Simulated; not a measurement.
**Cd: single-point calculation**

Cd (Fm-3m, 1 atom in the cell), computed with DFT r2SCAN, scalar-relativistic, plane waves, PAW, no spin polarisation.

The structure derives from a Materials Project entry. Figures and captions count atoms from 1; the log counts them from 0 in places.

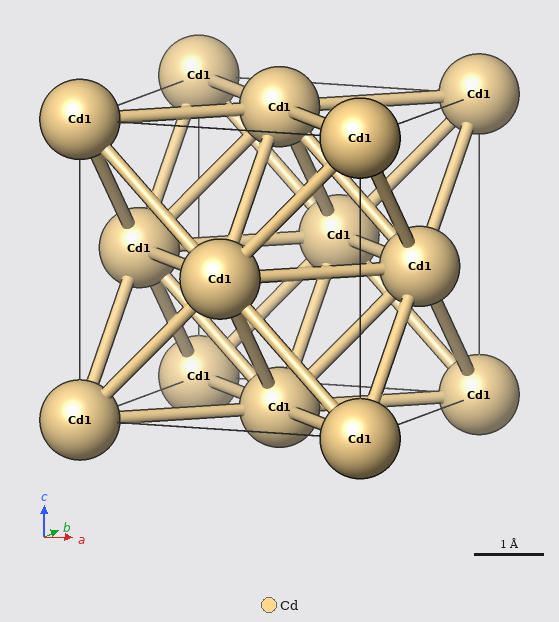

**Figure 1.** The structure (ball-and-stick view of the cell 4 times as large as that of the calculation, set on its symmetry axes, seen slightly off an axis; atoms are numbered from 1 in the order of the input). Near neighbours in the crystal (not all of them lie inside the picture): Cd has 12 Cd at 3.14 Å.

The input:
```yaml
crystal:
  lattice:
    - [0.0, 2.21814975, 2.21814975]
    - [2.21814975, 0.0, 2.21814975]
    - [2.21814975, 2.21814975, 0.0]
  atoms:
    - { symbol: Cd, position: [0.0, 0.0, 0.0] }
basis:
  ecutwfc: 500
  fft_grid_basis: typed
kpoints:
  mp_grid: { grid: [14, 14, 14] }
hamiltonian:
  xc: r2scan
  pseudopotentials: { kind: paw }
scf:
  occupations: { method: gaussian, width: 0.05 }
output:
  forces: true
  stress: true
  eigenvalues: true
  bader: true
  write_density: true
  volumetric_format: npy
```

Launched with:
```bash
dft run input.yaml --threads 1 --pin off --max-ram 2560MiB --backend cpu --events-out ev --progress --plain --runs-dir out
```

The program's output:
```
Engine: dft, aarch64-unknown-linux-gnu
Pseudopotentials: kind: paw
Pseudopotential: Cd, paw, valence charge 20, recommended cutoff 500 eV (meta_gga), Cd.paw
Functional definition: r2SCAN
  parameter k0 = 0.174
  parameter k1 = 0.065
  parameter a1 = 4.9479
  exchange = r2scan_x(k0 = k0, k1 = k1, a1 = a1)
  correlation = r2scan_c
Crystal: 1 atoms, lattice volume = 21.827 Å³
Basis set: ecut = 500 eV, 537 PW (Γ), exchange–correlation on 96×96×96 points (64 copies of the dense FFT grid, shifted against one another)
Bands: 14, of which v1, the nominal top of the filled ones, is band 10 counted from 1 (9 counted from 0)
Symmetry: 48 space group operations
Space group: Fm-3m (ITA 225), of the structure as read, at distance tolerance 2.8e-5 Å
k-points: 104 of 2744
Non-local potential: Cd, projectors of the file, l = 0: 3, l = 1: 2, l = 2: 2, l = 3: 1
PAW form: soft (Blöchl's): semilocal exchange-correlation on the pseudo side does not see the compensation charge
PAW frozen core: Cd, regenerated for the run's functional (the file was generated under x = pbe(κ = 0.804, μ = 0.2195149727645171), c = pbe(β = 0.06672455060314922))
PAW one-centre angular grid: Cd, 590 points (default); XC on 160 Gauss nodes
Initial density: superposition of atomic densities (neutral atoms: chi_scale 0, normalization atom), corrected by the library's trained network
Initial wavefunctions: pseudopotential atomic-orbital guess
Functional: x = r2scan, c = r2scan; τ floored in thin density (d = 2e-4 eV/Å³)
SCF iter   1: F=—  HF=-8268.161772 eV  |F-HF|=—  |Δ(HF+E_count)|=         —  Δρ=6.20e-3  dr2=4.69e-3  dr2_τ=5.88e-3  ethr=1.77e-3  ⟨swp⟩=5.4  Hψ=7583  notcnv=0
preconditioner: auto → none  [insulator: Δε(μ)=0.264 eV  Ē_g=17.260 eV  σ=0.050 eV  W_gap=0.67  n_scr=8 (ndim 8)  ℏωp=27.5 eV  f_vac=0.000  D(μ)=0.18/eV (n_scr^D=0)  ε∞_Penn≈3.5]
SCF iter   2: F=—  HF=-8268.163949 eV  |F-HF|=—  |Δ(HF+E_count)|=   2.18e-3  Δρ=3.15e-3  dr2=4.61e-4  dr2_τ=2.18e-4  ethr=2.34e-5  ⟨swp⟩=2.7  Hψ=3152  notcnv=0  defer=6
SCF iter   3: F=—  HF=-8268.164087 eV  |F-HF|=—  |Δ(HF+E_count)|=   1.38e-4  Δρ=1.08e-3  dr2=1.02e-4  dr2_τ=1.22e-5  ethr=2.30e-6  ⟨swp⟩=2.0  Hψ=2075  notcnv=0  defer=6
SCF iter   4: F=—  HF=-8268.164111 eV  |F-HF|=—  |Δ(HF+E_count)|=   2.36e-5  Δρ=1.14e-4  dr2=1.68e-6  dr2_τ=3.26e-7  ethr=5.08e-7  ⟨swp⟩=2.4  Hψ=2194  notcnv=0  defer=6
SCF iter   5: F=—  HF=-8268.164108 eV  |F-HF|=—  |Δ(HF+E_count)|=   2.83e-6  Δρ=3.41e-5  dr2=1.34e-7  dr2_τ=1.05e-8  ethr=8.41e-9  ⟨swp⟩=2.0  Hψ=2076  notcnv=0  defer=6
SCF iter   6: F=-8268.164108 eV  HF=-8268.164108 eV  |F-HF|=4.98e-9  |Δ(HF+E_count)|=   2.09e-7  Δρ=3.91e-6  dr2=2.89e-9  dr2_τ=8.27e-11  ethr=5.00e-10  ⟨swp⟩=5.2  Hψ=6068  notcnv=0
SCF 1 converged in 6 iterations: F = -8268.164108 eV  dr2 = 2.89e-9
  greatest PAW one-centre occupation: 1.001 electrons in one spin orbital (limit 2), on the Cd atom at site 0 (counted from 0), in its partial waves of l = 0
SCF converged after 6 iterations
Free energy (F): -8268.164108 eV
Harris-Foulkes:  -8268.164108 eV  (|F-HF|=4.98e-9)
Internal energy: -8268.163872 eV  (E = F + TS)
E sigma→0 (E₀):  -8268.163990 eV
Entropy (-TS):   -0.000236 eV (-0.236 meV/atom)
Fermi energy:    14.430066 eV
--- Per-component energies (eV) ---
  E_band       = -421.668017
  E_kinetic    = 505.463669
  E_local      = -2940.545388  (includes V_loc(G=0)·N_el)
  E_nonlocal   = 32.850671
  E_hartree    = 1384.348458
  E_xc         = -168.826310
  E_vxc        = -246.984839  (∫ρ·V_xc dr)
  E_paw        = -4104.518190  (= ΣΔE_a)
  E_vpaw       = -558.764556  (= ΣTr[D̂ρ^β])
  E_aug_tail   = 0.000006  (compensation charges beyond the density's cutoff)
  E_vtau       = 17.618048  (kinetic-family band-sum trace: ∫τ·v_τ [+ j·A + Jᵃ·Aᵃ] dr)
  E_ewald      = -2976.372016
  E_core_change = -0.564771  (= ΣΔE_core)
  E_smearing   = -0.000236  (= −TS)
  E_closure    = -0.000000  (closes the sum)
  Σ components = -8268.164108   (vs F -8268.164108, Δ=0.00e0)
--- Forces (eV/Å), atoms counted from 1 ---
  atom   1  Cd    -0.00000000     0.00000000    -0.00000000
  max |Σ_I F_I| component: 2.67e-32 eV/Å
--- Stress (GPa, compression-positive) ---
       -0.251897      -0.000000      -0.000000
        0.000000      -0.251897      -0.000000
        0.000000       0.000000      -0.251897
  P = ⅓ Tr σ = -0.2519 GPa (-2.519 kbar)
--- Band table (eV; the first three rows and the last of 104) ---
  k-point 0: bands = ["-91.5881", "-51.7036", "-51.7036", "-51.7036", "4.7839", "4.7839", "4.7839", "5.2437", "5.2437", "5.2655", "28.0234", "29.7723", "29.7723", "29.7723"]
  k-point 1: bands = ["-91.5879", "-51.7054", "-51.7039", "-51.7039", "4.7678", "4.8056", "4.8056", "5.2385", "5.2385", "5.4061", "27.4969", "28.6996", "29.6060", "29.6060"]
  k-point 2: bands = ["-91.5876", "-51.7105", "-51.7047", "-51.7047", "4.7027", "4.8552", "4.8552", "5.2364", "5.2364", "5.8500", "25.0536", "28.4804", "29.2119", "29.2119"]
  k-point 103: bands = ["-91.5843", "-51.7309", "-51.7263", "-51.7184", "4.5270", "4.6149", "4.9574", "5.3282", "5.7246", "15.8017", "16.6096", "17.2853", "18.5398", "31.2950"]
--- Bader charges: 1 site ---
  site symbol  charge [e]  shift [e]
     0     Cd      0.0000     0.0000
  estimated error of the sums over rays = 3.9e-7 e
```

Summary:

```json
{"quantity": "outcome", "value": "converged"}
{"quantity": "space group (tolerance 0.01 Å)", "value": "Fm-3m (225)"}
{"quantity": "electrons treated", "value": "20"}
{"quantity": "free energy", "value": "−8268.1641 eV"}
{"quantity": "Fermi energy", "value": "14.430 eV"}
{"quantity": "gap on the k-point mesh", "value": "none (metallic)"}
{"quantity": "pressure", "value": "−0.25 GPa"}
{"quantity": "largest force (length of the vector)", "value": "under 0.001 eV/Å"}
{"quantity": "hardware", "value": "1 thread of Arm Neoverse N1, 98 GiB of memory available, shared host"}
{"quantity": "wall time", "value": "8.4 s"}
{"quantity": "peak memory", "value": "0.34 GiB"}
```
